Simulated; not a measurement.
# Structure of Ca₂InN

Ca₂InN (space group Cmcm, No. 63); a = 3.386 Å, b = 19.753 Å and c = 4.875 Å. The picture shows the structure after relaxing cell and atoms with LDA.

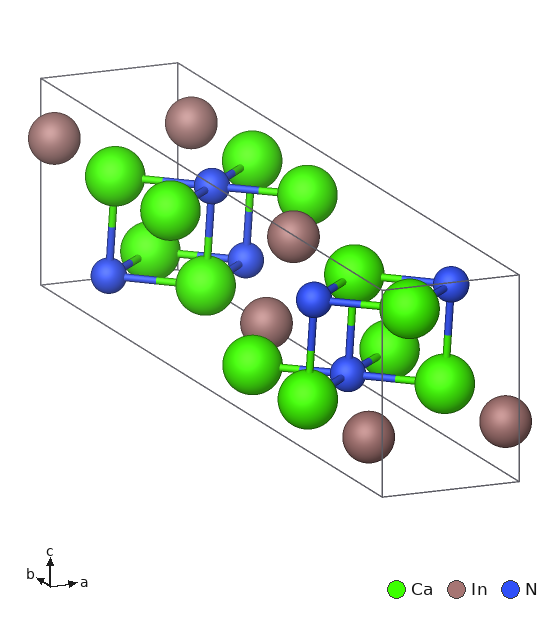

An atom on a face belongs half to this cell, one on an edge a quarter and one at a corner an eighth, since the neighbouring cells share it. That gives:

| element | place | drawn | share of each | atoms |
| --- | --- | --- | --- | --- |
| Ca | on a face | 8 | 1/2 | 4 |
| Ca | inside | 4 | 1 | 4 |
| In | on a face | 4 | 1/2 | 2 |
| In | inside | 2 | 1 | 2 |
| N | on a face | 4 | 1/2 | 2 |
| N | inside | 2 | 1 | 2 |

So the cell holds 8 Ca, 4 In and 4 N, which is four formula units of Ca₂InN.

Its volume is 326.07 Å³ and the atoms in it weigh 835.92 u, so the density is 835.92 × 1.6605 / 326.07 = 4.26 g/cm³.

Run time: 6.2 min on 4 threads of Arm Neoverse V1, shared host (cell relaxation, LDA, Ca2InN, 8 atoms, k-mesh 8×8×6, cutoff 1142.9 eV).
